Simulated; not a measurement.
# Debugging a many-body input for GeS (Pnma)

Aim: the G0W0 gap of GeS (Pnma). The first input has a fault.

Calculated with an electronic-structure code; G0W0 on PBE, plane waves, PAW.

### 1. Starting point

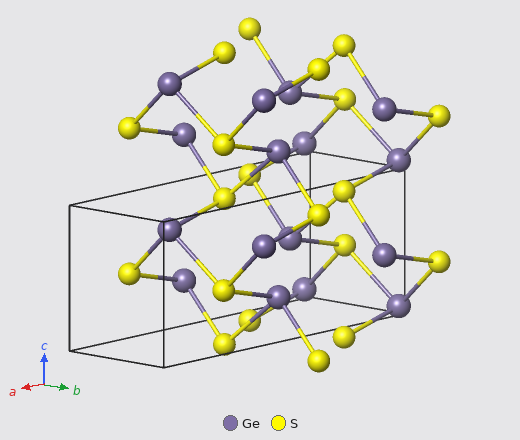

The starting structure, seen from a free direction (germanium purple, sulfur yellow). 1×2×2 cells are drawn. Some periodic images of atoms are drawn too.

The cell and positions come from the Crystallography Open Database and are kept as given unless a step says otherwise. The default PAW set here is soft_2. Its files were made with PBE.

### 2. First try

input.yaml reads:

```yaml
crystal:
  lattice:
    - [10.481, 0.0, 0.0]
    - [0.0, 3.646, 0.0]
    - [0.0, 0.0, 4.299]
  atoms:
    - { symbol: Ge, position: [0.1221, 0.25, 0.1277] }
    - { symbol: Ge, position: [0.3779, 0.75, 0.6277] }
    - { symbol: Ge, position: [0.6221, 0.25, 0.3723] }
    - { symbol: Ge, position: [0.8779, 0.75, 0.8723] }
    - { symbol: S, position: [0.8495, 0.25, 0.5023] }
    - { symbol: S, position: [0.6505, 0.75, 0.0023] }
    - { symbol: S, position: [0.3495, 0.25, 0.9977] }
    - { symbol: S, position: [0.1505, 0.75, 0.4977] }
kpoints:
  mp_grid: { grid: [2, 4, 4] }
hamiltonian:
  xc: pbe
scf:
  occupations: { method: fixed }
gw:
  n_empty_bands: 4
  ecut_chi: 40
  qp_bands: [v2, c2]
  qp_kpoints: band_edges
  screening: { model: contour_deformation }
```

The run is started by

```sh
$ dft run input.yaml --threads 3 --pin off --max-ram 92160MiB --backend cuda --events-out ev --progress --plain --runs-dir out --devices 1 --max-vram 13GiB
```

Numbers of over 12 decimals in the logs are rounded to 6 here.

Output:

```text
GPUs: using 1 of 1 available (devices: 1).
Engine: dft, x86_64-unknown-linux-gnu
Pseudopotentials: kind: paw
Pseudopotential: Ge, paw, valence charge 14, recommended cutoff 420 eV (normal), Ge.paw
Pseudopotential: S, paw, valence charge 6, recommended cutoff 420 eV (normal), S.paw
Functional definition: PBE
  parameter kappa = 0.804
  parameter beta = 0.066725
  exchange = pbe_x(kappa = kappa, mu = beta*pi^2/3)
  correlation = pbe_c(beta = beta)
device memory: the entry about to start is reckoned to put 2.4 GiB on a device that reports 56.4 GiB free (of which the cap on the GPU budget leaves the run 13.0 GiB)
GPU FFT provider: cuFFT
GPU libraries: cuBLAS 13.8.2, cuFFT 12.4.0, cuSOLVER 12.3.4
Crystal: 8 atoms, lattice volume = 164.281 Å³
Basis set: ecut = 420 eV, 3225 PW (Γ)
Bands: 48, of which v1, the nominal top of the filled ones, is band 40 counted from 1 (39 counted from 0)
Symmetry: 8 space group operations
Space group: Pnma (ITA 62), of the structure as read, at distance tolerance 5.5e-5 Å
k-points: 18 of 32
Non-local potential: Ge, projectors of the file, l = 0: 2, l = 1: 2, l = 2: 3, l = 3: 1
Non-local potential: S, projectors of the file, l = 0: 2, l = 1: 2, l = 2: 2
PAW form: soft (Blöchl's): semilocal exchange-correlation on the pseudo side does not see the compensation charge
PAW one-centre angular grid: Ge, 590 points (default); XC on 64 Gauss nodes
PAW one-centre angular grid: S, 110 points (default); XC on 64 Gauss nodes
Initial density: superposition of atomic densities (neutral atoms: chi_scale 0, normalization atom), corrected by the library's trained network
Initial wavefunctions: pseudopotential atomic-orbital guess
GPU buffer pool allocated for 54000 grid points (all kernels)
GPU transforms: local potential and band sums: pruned to the plane-wave sphere, on 72×25×30
Functional: x = pbe(κ = 0.804, μ = 0.219515), c = pbe(β = 0.066725)
SCF iter   1: F=—  HF=-20790.263277 eV  |F-HF|=—  |Δ(HF+E_count)|=         —  Δρ=1.66e-3  dr2=7.45e-3  ethr=1.77e-3  ⟨swp⟩=4.9  Hψ=2842  notcnv=0  defer=91
preconditioner: auto → Resta (q_TF=auto, 2.420 Å⁻¹)  ε∞=3.0  [insulator: Δε(μ)=1.106 eV  Ē_g=18.227 eV  n_scr=44 (ndim 8)  ℏωp=25.9 eV  f_vac=0.000  ε∞_Penn≈3.0]
SCF iter   2: F=—  HF=-20790.260384 eV  |F-HF|=—  |Δ(HF+E_count)|=   2.89e-3  Δρ=7.18e-4  dr2=7.38e-4  ethr=9.31e-6  ⟨swp⟩=2.3  Hψ=1306  notcnv=0  defer=103
SCF iter   3: F=—  HF=-20790.260783 eV  |F-HF|=—  |Δ(HF+E_count)|=   3.99e-4  Δρ=2.79e-4  dr2=8.75e-5  ethr=9.22e-7  ⟨swp⟩=2.0  Hψ=1138  notcnv=0  defer=102
SCF iter   4: F=—  HF=-20790.260886 eV  |F-HF|=—  |Δ(HF+E_count)|=   1.03e-4  Δρ=7.21e-5  dr2=6.84e-6  ethr=1.09e-7  ⟨swp⟩=2.0  Hψ=1528  notcnv=0  defer=63
SCF iter   5: F=—  HF=-20790.260887 eV  |F-HF|=—  |Δ(HF+E_count)|=   1.17e-6  Δρ=2.15e-5  dr2=6.51e-7  ethr=8.55e-9  ⟨swp⟩=2.0  Hψ=1528  notcnv=0  defer=65
SCF iter   6: F=-20790.260888 eV  HF=-20790.260888 eV  |F-HF|=8.83e-8  |Δ(HF+E_count)|=   5.79e-7  Δρ=7.03e-6  dr2=5.69e-8  ethr=1.25e-10  ⟨swp⟩=8.8  Hψ=2925  notcnv=0
SCF 1 converged in 6 iterations: F = -20790.260888 eV  dr2 = 5.69e-8
[...]
device memory: the entry about to start is reckoned to put 2.9 GiB (of the 3.0 GiB reckoned in all, the device holds 0.1 GiB already) on a device that reports 58.0 GiB free (of which the cap on the GPU budget leaves the run 12.9 GiB)
NSCF: frozen V_eff on 18 k-points
[...]
device memory: the entry about to start is reckoned to put 2.2 GiB on a device that reports 59.5 GiB free (of which the cap on the GPU budget leaves the run 13.0 GiB)
NSCF: frozen V_eff on 18 k-points
G₀W₀ screening: q 1/18
[... further progress lines ...]
SCF converged after 6 iterations
Free energy (F): -20790.260888 eV
Harris-Foulkes:  -20790.260888 eV  (|F-HF|=8.83e-8)
Internal energy: -20790.260888 eV  (E = F + TS)
E sigma→0 (E₀):  -20790.260888 eV
Fermi energy:    7.566036 eV
[...]
eigenvalues of the whole cell's RPA ε∞ on this k-mesh (on a slab, of 1 + 4πα/V) = 8.4498, 8.8038, 13.7636; static W/v taken at q = 0 is 0.101817
  gw.qp_kpoints: band_edges: 12 of 18 stored k-points solved, in 2 passes; an edge of the gap read off the rows below is read off those points alone
    valence top: of the k-points left out ik 5 came nearest to being solved in a further pass, in band 39 (counted from 1, as in the quasiparticle table): it holds the edge there only if its correction is more favourable than any solved in that band by at least 0.507 eV; those differ by 0.478 eV
    conduction bottom: of the k-points left out ik 7 came nearest to being solved in a further pass, in band 41 (counted from 1, as in the quasiparticle table): it holds the edge there only if its correction is more favourable than any solved in that band by at least 0.560 eV; those differ by 0.298 eV
  `?` marks the rows in doubt; gw_qp.tsv's column doubts and the gw_qp event give each row's grounds
    ik  band        ε_KS         Σx   Σc(E_QP)       V_xc       Z   E_QP_lin       E_QP  E_QP is
     0    39      6.7253   -16.7438     2.7547   -14.5697  0.7435     7.2956     7.3059  root
     0    40      7.5660   -17.0006     2.4218   -15.4705  0.7684     8.4407     8.4577  root
     0    41      8.6927    -8.5104    -1.6764   -12.1730  0.8170    10.7883    10.6790  root ?
     0    42     10.1448    -7.7734    -2.0399   -11.9632  0.8118    12.4868    12.2946  root ?
     1    39      7.3105   -16.8323     2.3795   -15.3388  0.7666     8.1792     8.1965  root
     1    40      7.4823   -17.0280     2.3148   -15.5942  0.7675     8.3471     8.3633  root
     1    41      9.0925    -8.4534    -1.7302   -12.3172  0.8202    11.3699    11.2261  root ?
     1    42      9.4677    -9.1418    -1.8656   -13.1848  0.8168    11.8144    11.6451  root ?
     2    39      7.3829   -16.3642     2.0553   -15.3674  0.7762     8.4202     8.4414  root
     2    40      7.3829   -16.3642     2.0553   -15.3674  0.7762     8.4202     8.4414  root
     2    41      9.3024    -9.5743    -1.7567   -13.3753  0.8112    11.4862    11.3466  root ?
     2    42      9.3024    -9.5743    -1.7567   -13.3753  0.8112    11.4862    11.3466  root ?
     3    39      6.9774   -16.2723     2.5162   -14.5368  0.7614     7.7426     7.7581  root
     3    40      7.2252   -16.7428     2.3856   -15.2478  0.7724     8.0983     8.1158  root
     3    41      9.1132    -8.4109    -1.8055   -12.2199  0.8145    11.2389    11.1166  root ?
     3    42      9.1524    -8.5000    -1.7522   -12.4250  0.8221    11.4811    11.3251  root ?
     4    39      6.7962   -16.3693     2.5536   -14.5445  0.7577     7.5110     7.5251  root
     4    40      7.0437   -16.5089     2.4735   -14.8505  0.7657     7.8428     7.8588  root
     4    41      9.0827    -9.1098    -1.7450   -12.9766  0.8180    11.3449    11.2044  root ?
     4    42      9.7581    -8.2180    -1.8881   -12.2875  0.8181    12.1070    11.9396  root ?
     6    39      6.4590   -16.1717     2.4990   -14.3482  0.7516     7.1216     7.1345  root
     6    40      6.4590   -16.1717     2.4990   -14.3482  0.7516     7.1216     7.1345  root
     6    41      9.1265    -8.0841    -1.7984   -11.8454  0.8149    11.2080    11.0894  root ?
     6    42      9.1265    -8.0841    -1.7984   -11.8454  0.8149    11.2080    11.0894  root ?
     9    39      7.2042   -16.9458     2.5562   -15.1459  0.7581     7.9464     7.9605  root
     9    40      7.2042   -16.9458     2.5562   -15.1459  0.7581     7.9464     7.9605  root
     9    41      9.9830    -7.8415    -2.0012   -12.0202  0.8155    12.3468    12.1606  root ?
     9    42      9.9830    -7.8415    -2.0012   -12.0202  0.8155    12.3468    12.1606  root ?
[...]
12    40      7.1238   -16.7022     2.4830   -15.0361  0.7655     7.9249     7.9406  root
[...]
12    42      9.4328    -8.9026    -1.8153   -12.7979  0.8123    11.6594    11.5129  root ?
    13    39      6.9379   -16.6208     2.5521   -14.7959  0.7592     7.6517     7.6651  root
    13    40      6.9379   -16.6208     2.5521   -14.7959  0.7592     7.6517     7.6651  root
    13    41      9.9420    -9.1250    -1.9095   -13.2951  0.8126    12.3808    12.2026  root ?
    13    42      9.9420    -9.1250    -1.9095   -13.2951  0.8126    12.3808    12.2026  root ?
    15    39      6.0847   -15.8776     2.5632   -13.9329  0.7430     6.6907     6.7031  root
    15    40      6.0847   -15.8776     2.5632   -13.9329  0.7430     6.6907     6.7031  root
    15    41      9.4021    -9.1269    -1.8081   -13.0221  0.8135    11.6419    11.4892  root ?
    15    42      9.4021    -9.1269    -1.8081   -13.0221  0.8135    11.6419    11.4892  root ?
```

The job ended after 17 s (1 × NVIDIA H100 80GB HBM3 (shared by 6 runs) with 3 threads of AMD EPYC 7R13 (Zen 3), shared host; peak memory 1.1 GiB).

Q: What is the fault?

The run ended normally, though the input holds a fault or crude settings.

The fault: four empty bands in G0W0. The sums over empty states are cut off almost at the gap, so screening and correlation are far from complete.

It printed a gap of 2.22 eV, which is an artefact of the settings.

### 3. A better input

G0W0 replaces the xc potential by the self-energy, built once from these orbitals. Only a window of levels is corrected, while the sums run over the empty bands that the input names.

input.yaml: that of step 2 with these lines changed.

```diff
@@ -21,4 +21,4 @@
 gw:
-  n_empty_bands: 4
-  ecut_chi: 40
+  n_empty_bands: 490
+  ecut_chi: 120
   qp_bands: [v2, c2]
```

Output:

```text
GPUs: using 1 of 1 available (devices: 1).
[...]
GPU FFT provider: cuFFT
GPU libraries: cuBLAS 13.8.2, cuFFT 12.4.0, cuSOLVER 12.3.4
Crystal: 8 atoms, lattice volume = 164.281 Å³
Basis set: ecut = 420 eV, 3225 PW (Γ)
Bands: 48, of which v1, the nominal top of the filled ones, is band 40 counted from 1 (39 counted from 0)
Symmetry: 8 space group operations
[...]
k-points: 18 of 32
[...]
GPU buffer pool allocated for 54000 grid points (all kernels)
[...]
SCF iter   1: F=—  HF=-20790.263277 eV  |F-HF|=—  |Δ(HF+E_count)|=         —  Δρ=1.66e-3  dr2=7.45e-3  ethr=1.77e-3  ⟨swp⟩=4.9  Hψ=2842  notcnv=0  defer=91
[...]
SCF iter   6: F=-20790.260888 eV  HF=-20790.260888 eV  |F-HF|=8.83e-8  |Δ(HF+E_count)|=   5.79e-7  Δρ=7.03e-6  dr2=5.69e-8  ethr=1.25e-10  ⟨swp⟩=8.8  Hψ=2925  notcnv=0
SCF 1 converged in 6 iterations: F = -20790.260888 eV  dr2 = 5.69e-8
[...]
0    39      6.7253   -16.7438     1.7411   -14.5697  0.7386     6.2885     6.2923  root
     0    40      7.5660   -17.0006     1.1886   -15.4705  0.7481     7.2229     7.2246  root
     0    41      8.6927    -8.5104    -3.6021   -12.1730  0.7743     8.7533     8.7532  root
     0    42     10.1448    -7.7734    -4.1203   -11.9632  0.7654    10.2144    10.2143  root
     1    39      7.3105   -16.8323     1.1547   -15.3388  0.7485     6.9700     6.9717  root
     1    40      7.4823   -17.0280     1.0977   -15.5942  0.7490     7.1446     7.1462  root
     1    41      9.0925    -8.4534    -3.7648   -12.3172  0.7716     9.1916     9.1914  root
     1    42      9.4677    -9.1418    -3.9197   -13.1848  0.7719     9.5912     9.5909  root
[...]
15    39      6.0847   -15.8776     1.4853   -13.9329  0.7421     5.6209     5.6253  root
    15    40      6.0847   -15.8776     1.4853   -13.9329  0.7421     5.6209     5.6253  root
    15    41      9.4021    -9.1269    -3.7927   -13.0221  0.7683     9.5047     9.5045  root
    15    42      9.4021    -9.1269    -3.7927   -13.0221  0.7683     9.5047     9.5045  root
[key lines of the parts left out:]
SCF converged after 6 iterations
Free energy (F): -20790.260888 eV
Fermi energy:    7.566036 eV
```

Run time: 45 s. Hardware: 1 × NVIDIA H100 80GB HBM3 (shared by 6 runs) with 3 threads; peak memory 2.3 GiB.

Numbers from this step:

```yaml
bands_summed: 530
rpa_eps_infinity_on_this_mesh_eigenvalues: 11.06, 11.59, 16.03
plane_waves_in_the_screening_matrix: 487
q_points_in_the_mesh: 32
g0w0_gap_on_the_mesh: 1.529 eV
k_of_the_valence_top: 0, 0, 0
k_of_the_conduction_bottom: 0, 0, 0
starting_gap_on_the_mesh: 1.127 eV
z_at_the_valence_top: 0.7481
z_at_the_conduction_bottom: 0.7743
least_direct_g0w0_gap_on_the_computed_points: 1.529 eV
```

The gap on the mesh goes from 1.13 eV to 1.53 eV, a correction of +0.40 eV. Between the two edge states, bare exchange in place of the xc potential would open the gap by 5.19 eV, and correlation takes back 4.79 eV.

### 4. Outcome

```
first try  : converged after 17 s
better run : G0W0 gap on the mesh 1.53 eV (2×4×4 mesh, 490 empty bands, screening to 120 eV)
```

In words: The second run differs in: empty bands and screening cutoff (eV). Bands and cutoff are finite, so the gap is not at the basis limit. The miss can reach some tenths of an eV and take either sign; the mesh is an error of its own. The 2×4×4 mesh is coarse for this cell (its supercell is 15 Å along the shortest edge). The RPA ε∞ on it, from the PBE start, is 11.06, 11.59 and 16.03; such meshes misread the long-range screening, most where the gap is narrow. The many-body steps are scalar-relativistic: spin-orbit coupling is not in them.

[Paths, hosts, dates, memory and timing lines, banners, echoed tables and standing remarks are left out of the program output.]

[Logs are printed without paths, hosts, clocks, repeated set-up lines and the standing remarks that a program may print on its own settings, such as how far it seeks lower states.]

[Runs of the session that timed out or met a known fault of the program may be left out.]

[Cells called generated may have been cut or substituted from an entry of the Crystallography Open Database or the Materials Project.]

[Hosts, paths, dates, database ids (printed as entryN), source tags and the programs' standing remarks are cut or masked in the printed files.]
